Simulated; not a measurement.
# Charge state +1 of K_i (8-fold void) in KF (Fm-3m)

Aim: the structure, spin and electronic states of K_i (8-fold void) in KF (Fm-3m) with charge +1. The model is a cell of 54 host atoms with 1 K put in.

Calculated with an electronic-structure code; plane-wave PAW DFT, PBEsol and HSE06; relaxation and single points of a defect supercell at fixed charge in a uniform background.

### Step 1. The structure

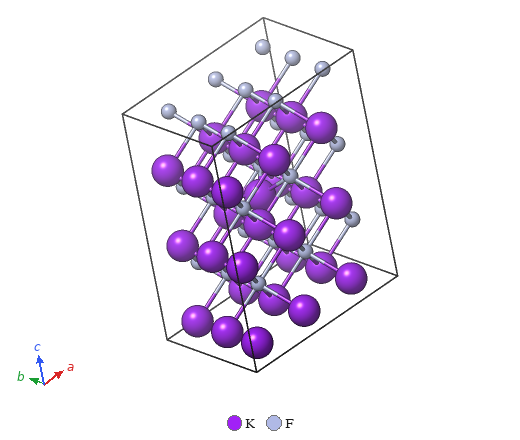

The starting structure, seen slightly off an axis (potassium purple, fluorine light blue). Bonds to atoms that aren't drawn are left out.

The cell holds 55 atoms: 28 K and 27 F. Cell: a = 11.262 Å, b = 11.262 Å, c = 11.262 Å, α = 60.0°, β = 60.0°, γ = 60.0°. It derives from KF (space group Fm-3m). Nearest the centre at fractional (0.750, 0.750, 0.083): K55 at 0.00 Å, F54 at 2.30 Å, K49 at 2.30 Å, F32 at 2.30 Å, F44 at 2.30 Å, K13 at 2.30 Å, K37 at 2.30 Å, K51 at 2.30 Å. The cell carries charge +1.

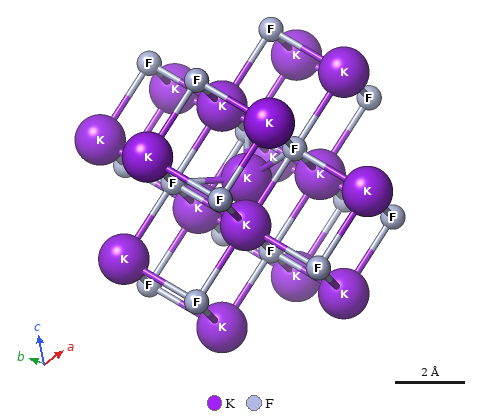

The atoms within 5 Å of the centre.

As a file:

```xyz
55
Lattice="0.0000 7.9632 7.9632 7.9632 0.0000 7.9632 7.9632 7.9632 0.0000" Properties=species:S:1:pos:R:3 pbc="T T T"
K     0.0000    0.0000    0.0000
F     2.6544    2.6544    2.6544
K     2.6544    2.6544    0.0000
F     5.3088    5.3088    2.6544
K     5.3088    5.3088    0.0000
F     7.9632    7.9632    2.6544
K     2.6544    0.0000    2.6544
F     5.3088    2.6544    5.3088
K     5.3088    2.6544    2.6544
F     7.9632    5.3088    5.3088
K     7.9632    5.3088    2.6544
F    10.6177    7.9632    5.3088
K     5.3088    0.0000    5.3088
F     7.9632    2.6544    7.9632
K     7.9632    2.6544    5.3088
F    10.6177    5.3088    7.9632
K    10.6177    5.3088    5.3088
F    13.2721    7.9632    7.9632
K     0.0000    2.6544    2.6544
F     2.6544    5.3088    5.3088
K     2.6544    5.3088    2.6544
F     5.3088    7.9632    5.3088
K     5.3088    7.9632    2.6544
F     7.9632   10.6177    5.3088
K     2.6544    2.6544    5.3088
F     5.3088    5.3088    7.9632
K     5.3088    5.3088    5.3088
F     7.9632    7.9632    7.9632
K     7.9632    7.9632    5.3088
F    10.6177   10.6177    7.9632
K     5.3088    2.6544    7.9632
F     7.9632    5.3088   10.6177
K     7.9632    5.3088    7.9632
F    10.6177    7.9632   10.6177
K    10.6177    7.9632    7.9632
F    13.2721   10.6177   10.6177
K     0.0000    5.3088    5.3088
F     2.6544    7.9632    7.9632
K     2.6544    7.9632    5.3088
F     5.3088   10.6177    7.9632
K     5.3088   10.6177    5.3088
F     7.9632   13.2721    7.9632
K     2.6544    5.3088    7.9632
F     5.3088    7.9632   10.6177
K     5.3088    7.9632    7.9632
F     7.9632   10.6177   10.6177
K     7.9632   10.6177    7.9632
F    10.6177   13.2721   10.6177
K     5.3088    5.3088   10.6177
F     7.9632    7.9632   13.2721
K     7.9632    7.9632   10.6177
F    10.6177   10.6177   13.2721
K    10.6177   10.6177   10.6177
F    13.2721   13.2721   13.2721
K     6.6360    6.6360   11.9449
```

Screening for the image-charge correction: ε∞ = 2.02, ε0 = 6.21, from a response run on this crystal (DFPT, PBEsol) at that run's own cell.

The cell's shortest repeat is 11.3 Å.

### Step 2. Relaxing the atoms, PBEsol

Each atom starts 0.05 Å or so off its site in a random direction: a symmetric start keeps its symmetry, and would miss off-centre moves and Jahn–Teller distortions. Forces are taken at one point at (¼, ¼, ¼). The cell holds 1 electron fewer than the neutral one, with a uniform background that keeps it neutral on the whole.

File qp1.relax/input.yaml:

```yaml
crystal:
  lattice:
    - [0.0, 2.6544134, 2.6544134]
    - [2.6544134, 0.0, 2.6544134]
    - [2.6544134, 2.6544134, 0.0]
  atoms:
    - { symbol: K, position: [0.0, 0.0, 0.0] }
    - { symbol: F, position: [0.5, 0.5, 0.5] }
  supercell: [3, 3, 3]
  defects: [{ interstitial: { symbol: K, position: [0.75, 0.75, 0.083333] } }]
total_charge: 1
basis:
  ecutwfc: 420
  xc_grid: 2
hamiltonian:
  xc: pbesol
  pseudopotentials: { kind: paw, paw: { folder: soft_1 }, xc_functional: pbe }
kpoints:
  mp_grid: { grid: [1, 1, 1], shift: [0.25, 0.25, 0.25] }
scf:
  occupations: { method: fixed }
  max_iter: 60
output:
  forces: true
  charged_corrections:
    epsilon: 2.02
    static_epsilon: 6.21
    defect_position: [0.75, 0.75, 0.083333]
relax:
  f_tol: 0.02
  max_steps: 60
  random_displacement: { amplitude: 0.05, seed: 7740 }
checkpoint:
  write: "../qp1.relax.run"
  compress: false
  write_wavefunctions: true
  write_every: 100000
```

Started as:

```console
$ dft run input.yaml --threads 4 --pin off --max-ram 14131MiB --backend cpu --events-out ev --progress --plain --runs-dir out
```

Numbers of over 12 decimals in the logs are rounded to 6 here.

The log of the run:

```text
[... repeated set-up lines and file paths are left out, and long positions are rounded to six places ...]
Engine: dft, aarch64-unknown-linux-gnu
Pseudopotentials: kind: paw
Pseudopotential: K, paw, valence charge 9, recommended cutoff 420 eV (normal), soft_1/K.paw
Pseudopotential: F, paw, valence charge 7, recommended cutoff 420 eV (normal), soft_1/F.paw
Functional definition: PBEsol
  exchange = pbesol_x
  correlation = pbesol_c
Crystal: 55 atoms, lattice volume = 1009.949 Å³
Basis set: ecut = 420 eV, 19795 PW (Γ), exchange–correlation on 160×160×160 points (8 copies of the dense FFT grid, shifted against one another)
Bands: 275, of which v1, the nominal top of the filled ones, is band 220 counted from 1 (219 counted from 0)
Symmetry: 1 space group operations
k-points: 1
Non-local potential: K, projectors of the file, l = 0: 3, l = 1: 2, l = 2: 2
Non-local potential: F, projectors of the file, l = 0: 2, l = 1: 2, l = 2: 1
PAW form: soft (Blöchl's): semilocal exchange-correlation on the pseudo side does not see the compensation charge
PAW frozen core: K, regenerated for the run's functional, and the local potential with it (the file was generated under x = pbe(κ = 0.804, μ = 0.219515), c = pbe(β = 0.066725))
PAW frozen core: F, regenerated for the run's functional, and the local potential with it (the file was generated under x = pbe(κ = 0.804, μ = 0.219515), c = pbe(β = 0.066725))
PAW one-centre angular grid: K, 110 points (default); XC on 64 Gauss nodes
PAW one-centre angular grid: F, 110 points (default); XC on 64 Gauss nodes
Initial density: superposition of atomic densities (chi_scale 0.1, normalization cell, long waves kept (reshape's long-wave potential 0.36 eV rms))
Initial wavefunctions: pseudopotential atomic-orbital guess
Functional: x = pbesol(κ = 0.804, μ = 0.123457), c = pbesol(β = 0.046)
SCF iter   1: F=—  HF=-64232.605749 eV  |F-HF|=—  |Δ(HF+E_count)|=         —  Δρ=2.33e-1  dr2=5.90e2  ethr=3.10e-3  ⟨swp⟩=6.0  Hψ=1292  notcnv=0  defer=53
preconditioner: auto → Resta (q_TF=auto, 2.375 Å⁻¹)  ε∞=3.4  [insulator: Δε(μ)=0.064 eV  Ē_g=14.769 eV  n_scr=258 (ndim 8)  ℏωp=22.7 eV  f_vac=0.000  ε∞_Penn≈3.4]
SCF iter   2: F=—  HF=-64160.009330 eV  |F-HF|=—  |Δ(HF+E_count)|=    7.26e1  Δρ=1.28e-1  dr2=9.63e1  ethr=3.10e-3  ⟨swp⟩=6.0  Hψ=618  notcnv=0  defer=52
SCF iter   3: F=—  HF=-64135.064527 eV  |F-HF|=—  |Δ(HF+E_count)|=    2.49e1  Δρ=3.33e-2  dr2=1.09e1  ethr=3.10e-3  ⟨swp⟩=4.0  Hψ=581  notcnv=0  defer=50
SCF iter   4: F=—  HF=-64132.931634 eV  |F-HF|=—  |Δ(HF+E_count)|=    2.13e0  Δρ=1.30e-2  dr2=1.27e0  ethr=2.47e-3  ⟨swp⟩=6.0  Hψ=475  notcnv=0  defer=52
SCF iter   5: F=—  HF=-64132.987378 eV  |F-HF|=—  |Δ(HF+E_count)|=   5.57e-2  Δρ=7.82e-3  dr2=4.87e-1  ethr=2.90e-4  ⟨swp⟩=3.0  Hψ=556  notcnv=0  defer=53
SCF iter   6: F=—  HF=-64132.990941 eV  |F-HF|=—  |Δ(HF+E_count)|=   3.56e-3  Δρ=1.78e-3  dr2=2.93e-2  ethr=1.11e-4  ⟨swp⟩=4.0  Hψ=464  notcnv=0  defer=53
SCF iter   7: F=—  HF=-64133.022844 eV  |F-HF|=—  |Δ(HF+E_count)|=   3.19e-2  Δρ=4.01e-4  dr2=2.01e-3  ethr=6.65e-6  ⟨swp⟩=3.0  Hψ=394  notcnv=0  defer=53
SCF iter   8: F=—  HF=-64133.028720 eV  |F-HF|=—  |Δ(HF+E_count)|=   5.88e-3  Δρ=2.68e-4  dr2=5.38e-4  ethr=4.56e-7  ⟨swp⟩=2.0  Hψ=469  notcnv=0  defer=53
SCF iter   9: F=—  HF=-64133.028753 eV  |F-HF|=—  |Δ(HF+E_count)|=   3.34e-5  Δρ=1.01e-4  dr2=1.02e-4  ethr=1.22e-7  ⟨swp⟩=2.0  Hψ=415  notcnv=0  defer=53
SCF iter  10: F=-64133.028771 eV  HF=-64133.028771 eV  |F-HF|=7.21e-7  |Δ(HF+E_count)|=   1.77e-5  Δρ=2.13e-5  dr2=4.89e-6  ethr=2.27e-9  ⟨swp⟩=3.0  Hψ=921  notcnv=0
SCF 1 converged in 10 iterations: F = -64133.028771 eV  dr2 = 4.89e-6
  greatest PAW one-centre occupation: 0.988 electrons in one spin orbital (limit 2), on the K atom at site 54 (counted from 0), in its partial waves of l = 0
relax step   1: F+E_penalty+E_count = -64133.02877143 eV  Δ(F+E_penalty+E_count) = +0.000e0 eV  max|allowed force component| = 3.025e0 eV/Å  Δτ_max = 0.0000 Å  (10 SCF iters, dr2 threshold 1.00e-5 eV, accepted)
[... the SCF cycles and remarks between the steps are left out from here to the last step ...]
relax step   2: F+E_penalty+E_count = -64135.51063042 eV  Δ(F+E_penalty+E_count) = -2.482e0 eV  max|allowed force component| = 1.250e0 eV/Å  Δτ_max = 0.1950 Å  (6 SCF iters, dr2 threshold 1.00e-4 eV, accepted)
relax step   3: F+E_penalty+E_count = -64136.51841468 eV  Δ(F+E_penalty+E_count) = -1.008e0 eV  max|allowed force component| = 3.528e-1 eV/Å  Δτ_max = 0.2000 Å  (6 SCF iters, dr2 threshold 9.77e-5 eV, accepted)
relax step   4: F+E_penalty+E_count = -64136.64123063 eV  Δ(F+E_penalty+E_count) = -1.228e-1 eV  max|allowed force component| = 8.867e-3 eV/Å  Δτ_max = 0.1121 Å  (6 SCF iters, dr2 threshold 9.91e-6 eV, accepted)
iter 1 solved again at ethr=7.26e-10 eV; its pass at ethr=3.10e-3 eV (dr2=3.20e-6 eV) is discarded
SCF iter   1: F=—  HF=-64136.641235 eV  |F-HF|=—  |Δ(HF+E_count)|=         —  Δρ=1.95e-5  dr2=3.20e-6  ethr=7.26e-10  ⟨swp⟩=1.0  Hψ=671  notcnv=0  defer=53
SCF iter   2: F=—  HF=-64136.641231 eV  |F-HF|=—  |Δ(HF+E_count)|=   4.23e-6  Δρ=9.66e-6  dr2=1.12e-6  ethr=7.26e-10  ⟨swp⟩=2.0  Hψ=447  notcnv=0  defer=53
SCF iter   3: F=—  HF=-64136.641232 eV  |F-HF|=—  |Δ(HF+E_count)|=   9.49e-7  Δρ=5.48e-6  dr2=3.75e-7  ethr=2.54e-10  ⟨swp⟩=2.0  Hψ=419  notcnv=0  defer=53
SCF iter   4: F=-64136.641232 eV  HF=-64136.641232 eV  |F-HF|=9.44e-9  |Δ(HF+E_count)|=   4.53e-7  Δρ=9.17e-7  dr2=9.46e-9  ethr=2.27e-11  ⟨swp⟩=2.0  Hψ=860  notcnv=0
SCF 5 converged in 4 iterations: F = -64136.641232 eV  dr2 = 9.46e-9
relax step   5: F+E_penalty+E_count = -64136.64123197 eV  Δ(F+E_penalty+E_count) = -1.339e-6 eV  max|allowed force component| = 8.808e-3 eV/Å  Δτ_max = 0.0000 Å  (4 SCF iters, accepted)
NSCF: frozen V_eff on 1 k-points
the band table was solved once a step of the walk had ended and its energy, with any forces and stress, was formed, with the checks that follow a solve (1185 applications of the Hamiltonian). They found nothing against the state; [...]
SCF converged after 4 iterations
Free energy (F): -64136.641232 eV
Harris-Foulkes:  -64136.641232 eV  (|F-HF|=9.44e-9)
Internal energy: -64136.641232 eV  (E = F + TS)
E sigma→0 (E₀):  -64136.641232 eV
Fermi energy:    1.765017 eV
--- Per-component energies (eV) ---
  E_band       = -3321.516491
  E_kinetic    = 12494.790853
  E_local      = -30149.210833  (includes V_loc(G=0)·N_el)
  E_nonlocal   = 2738.110721
  E_hartree    = 10831.022813
  E_xc         = -5822.576979
  E_vxc        = -7279.162851  (∫ρ·V_xc dr)
  E_paw        = -26678.405638  (= ΣΔE_a)
  E_vpaw       = -2788.110108  (= ΣTr[D̂ρ^β])
  E_aug_tail   = 0.018701  (compensation charges beyond the density's cutoff)
  E_ewald      = -27554.557610
  E_core_change = 4.166740  (= ΣΔE_core)
  E_smearing   = -0.000000  (= −TS)
  E_closure    = -0.000000  (closes the sum)
  E_deformation_potential = 13.448881  (in the stress; not in F)
  Σ components = -64136.641232   (vs F -64136.641232, Δ=0.00e0)
--- Forces (eV/Å), atoms counted from 1 ---
  atom   1  K     -0.00127031    -0.00146834     0.00183090
  atom   2  F     -0.00108525     0.00103574    -0.00160510
  [... 10 atoms left out ...]
  atom  13  K     -0.00219059     0.00252414     0.00294692
  [... 18 atoms left out ...]
  atom  32  F     -0.00090862     0.00252767     0.00391139
  [... 4 atoms left out ...]
  atom  37  K      0.00129450     0.00065815     0.00286612
  [... 6 atoms left out ...]
  atom  44  F      0.00297982    -0.00128057     0.00150827
  [... 3 atoms left out ...]
  atom  48  F     -0.00241464    -0.00102330     0.00057522
  atom  49  K     -0.00249519    -0.00041807    -0.00005928
  atom  50  F     -0.00155646    -0.00563564    -0.00358018
  atom  51  K      0.00226888     0.00371273    -0.00145269
  [... 2 atoms left out ...]
  atom  54  F      0.00294731     0.00304248    -0.00160315
  atom  55  K     -0.00880796     0.00032004    -0.00528643
  max |Σ_I F_I| component: 1.27e-5 eV/Å
--- Charged-cell corrections in eV (Makov–Payne, q = +1.000 e, ε = 6.210) ---
  F (periodic)     = -64136.641232  (uncorrected; the corrections below are reported, never added to it)
  E_corr1          = +0.333762  (monopole, q²α_M/2εL)
  F Makov-Payne    = -64136.307470  (F + E_corr1; no measured alignment; for a localised charge, not one spread in a band: unchecked)
  no potential alignment in this run, which stands beside a crystal: run the host's input off dft write-host-input, and read the two finished runs by dft place-levels (neither reads a slab, a wire or a sheet, whose cell leaves a vacuum)
--- Band table (eV) ---
  k-point 0: bands = ["-25.0814", "-24.7002", "-24.6910", "-24.6885", [... 267 left out ...] "12.3252", "12.3810", "12.5393", "12.5399"]
--- Relaxed structure (5 steps of the walk, 5 accepted, 0 SCFs on fresh bases) ---
  F+E_penalty+E_count = -64136.64123197 eV   max|allowed force component| = 8.808e-3 eV/Å
  atoms:
    - { symbol: K, position: [0.002144, 0.001773, -0.000900] }
    - { symbol: F, position: [0.167256, 0.167259, 0.165530] }
    [... 10 atoms left out ...]
    - { symbol: K, position: [0.052375, 0.648512, -0.017673] }
    [... 18 atoms left out ...]
    - { symbol: F, position: [0.492654, 0.835186, 0.168794] }
    [... 4 atoms left out ...]
    - { symbol: K, position: [0.648609, 0.052896, -0.018233] }
    [... 6 atoms left out ...]
    - { symbol: F, position: [0.835240, 0.493272, 0.168467] }
    [... 3 atoms left out ...]
    - { symbol: F, position: [0.834846, 0.496482, 0.830135] }
    - { symbol: K, position: [0.649094, 0.648760, -0.017317] }
    - { symbol: F, position: [0.836034, 0.835294, 0.169047] }
    - { symbol: K, position: [0.648845, 0.648509, 0.385702] }
    [... 2 atoms left out ...]
    - { symbol: F, position: [0.835304, 0.835430, 0.826034] }
    - { symbol: K, position: [0.749741, 0.750569, 0.083148] }
```

It took 52 s on 4 threads of Arm Neoverse V2, shared host; peak memory 1.8 GiB.

Step by step:

| step | energy less that of the first step (eV) | largest force component (eV/Å) |
| --- | --- | --- |
| 1 | 0.0000 | 3.0249 |
| 2 | -2.4819 | 1.2503 |
| 3 | -3.4896 | 0.3528 |
| 4 | -3.6125 | 0.0089 |
| 5 | -3.6125 | 0.0088 |

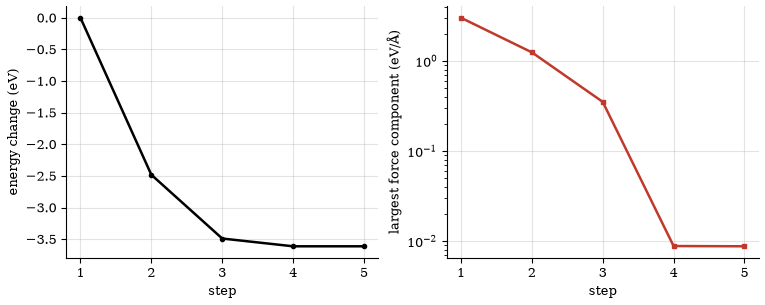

Energy and largest force along the relaxation.

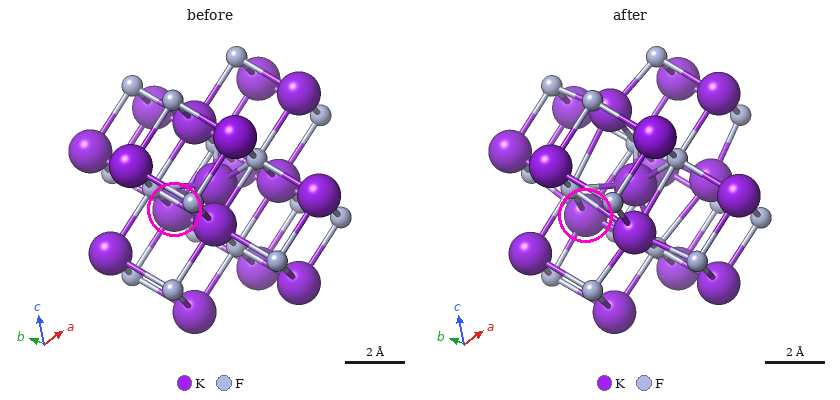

Before and after: the atoms that start within 5 Å of the centre. K37, which moves most, is ringed if it is among them.

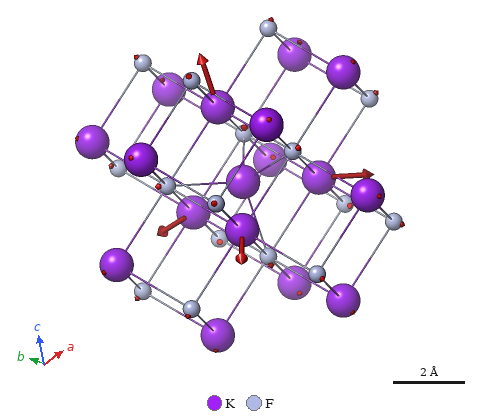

Displacements in the relaxation from the typed sites near the centre, exaggerated, the mean shift taken out; the longest in the cell stands for 0.49 Å.

The atoms that moved most (Å, from the sites as typed, ahead of the random displacement, the mean shift of all atoms taken out):

| atom | dx | dy | dz | length |
| --- | --- | --- | --- | --- |
| K37 | 0.281 | -0.285 | 0.282 | 0.490 |
| K51 | 0.278 | 0.279 | -0.282 | 0.484 |
| K13 | -0.280 | 0.280 | 0.277 | 0.483 |
| K49 | -0.275 | -0.274 | -0.278 | 0.478 |
| F50 | 0.040 | 0.044 | 0.042 | 0.073 |
| F32 | 0.037 | -0.038 | -0.039 | 0.066 |
| F54 | -0.036 | -0.039 | 0.037 | 0.065 |
| F44 | -0.034 | 0.033 | -0.034 | 0.058 |

The largest force component ends at 0.0088 eV/Å, within the tolerance of 0.02 eV/Å. The energy fell by 3.61 eV, counted from the randomly displaced start.

Neighbours of K55 at the end:

| atom | distance (Å) |
| --- | --- |
| F50 | 2.362 |
| F32 | 2.364 |
| F54 | 2.364 |
| F44 | 2.366 |
| K37 | 2.780 |
| K51 | 2.782 |
| K13 | 2.783 |
| K49 | 2.785 |

(Continued in part 2 of 2.)

[Logs are printed without paths, hosts, clocks, repeated set-up lines and the standing remarks that a program may print on its own settings, such as how far it seeks lower states.]

[Hosts, paths, dates, database ids (printed as entryN), source tags and the programs' standing remarks are cut or masked in the printed files.]

[A defect's name tells the site on which it was built; relaxed atoms can leave that site.]

[For some hosts the program warned that the k-mesh of the response run may be too coarse for force constants and the static dielectric constant; such warnings are not shown here.]
